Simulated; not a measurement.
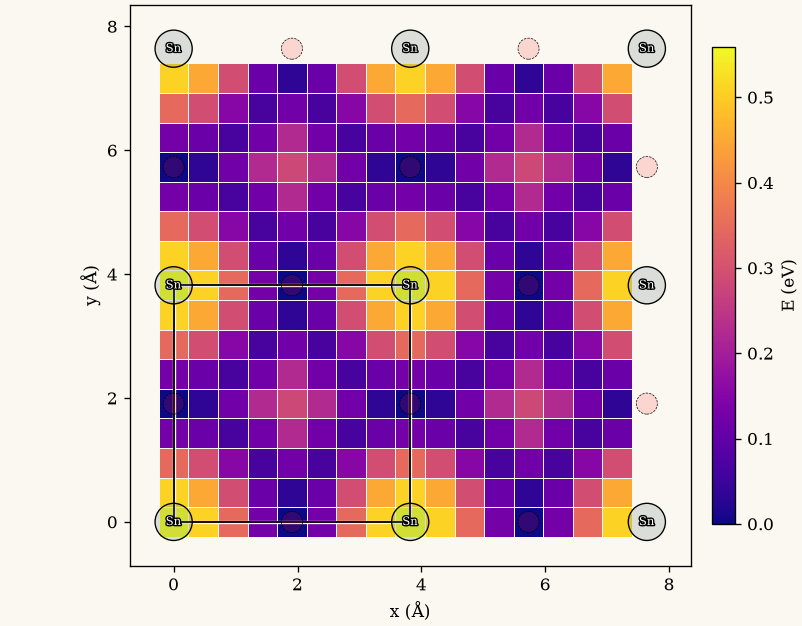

Energy landscape of F on a two-dimensional sheet of SnO (4 atoms of substrate and one adsorbate in a 1 × 1 cell). F is moved over the surface cell; relaxed at each place: the height of the adsorbate's atoms; substrate rigid; the origin of the map has the adsorbate above Sn4. Places are given modulo a cell vector. The map is drawn in real space over the plane of the surface. The scan uses an 8 × 8 grid; 15 points were computed and 49 follow by symmetry. Energies: eV, counted from the lowest grid point. The magnetic moment jumps between some neighbouring points. With one adsorbate in each 1 × 1 cell, its nearest image is 3.8 Å away, so neighbouring adsorbates interact. All numbers below come from DFT PBE+D3(BJ), scalar-relativistic, plane waves, PAW. Settings: cutoff 420 eV, k-mesh 7×7×1, gaussian smearing 0.05 eV, spin-polarised.

In the figure: one coloured cell a grid point, labelled circles for the atoms of the top layer and small ones for the second layer, the outline of one cell of the 2 × 2 shown. 

Q: What does the map say about the system?

A: The lowest grid point is at a bridge site between two Sn atoms, over a second-layer O atom, (0/8, 4/8) of the cell vectors. The same energy is found at a bridge site between two Sn atoms, over a second-layer O atom, (4/8, 0/8) of the cell vectors. The highest grid point, the top site over a surface Sn atom, (0/8, 0/8) of the cell vectors, lies 0.559 eV above the lowest. At the lowest point the adsorbate has 2 Sn at 2.29 Å as nearest neighbours, at the highest 1 Sn at 1.97 Å. Its relaxed height above the top atom is 1.26 Å at the lowest and 1.97 Å at the highest point.

The input of one point:

```yaml
crystal:
  lattice:
    - [3.8201631401, 0.0, 0.0]
    - [0.0, 3.8201631401, 0.0]
    - [0.0, 0.0, 17.8630412483]
  atoms:
    - { symbol: Sn, position: [0.75, 0.25, 0.223926035] }
    - { symbol: O, position: [0.25, 0.25, 0.2900693422] }
    - { symbol: O, position: [0.75, 0.75, 0.2900693422] }
    - { symbol: Sn, position: [0.25, 0.75, 0.3562126493] }
    - { symbol: F, position: [0.25, 1.25, 0.381704479], spin: 1.0 }
basis:
  ecutwfc: 420
kpoints:
  mp_grid: { grid: [7, 7, 1] }
hamiltonian:
  xc: pbe
  pseudopotentials: { kind: paw, paw: { folder: soft_1 } }
  dispersion: d3bj
scf:
  occupations: { method: gaussian, width: 0.05 }
output:
  forces: true
  eigenvalues: true
  populations: true
magnetization:
  spin_polarized: true
relax:
  adjacent_minimum: "off"
  f_tol: 0.025
  max_steps: 16
  constraints: [{ sites: [0, 1, 2, 3] }, { sites: [4], fix: xy }]
efield:
  axis: 3
  dipole_correction: true
  ramp_width: 0.04
```

The whole map (15 points run) took 18 min on 1 thread of Intel(R) Xeon(R) 6975P-C (Granite Rapids) (shared host).
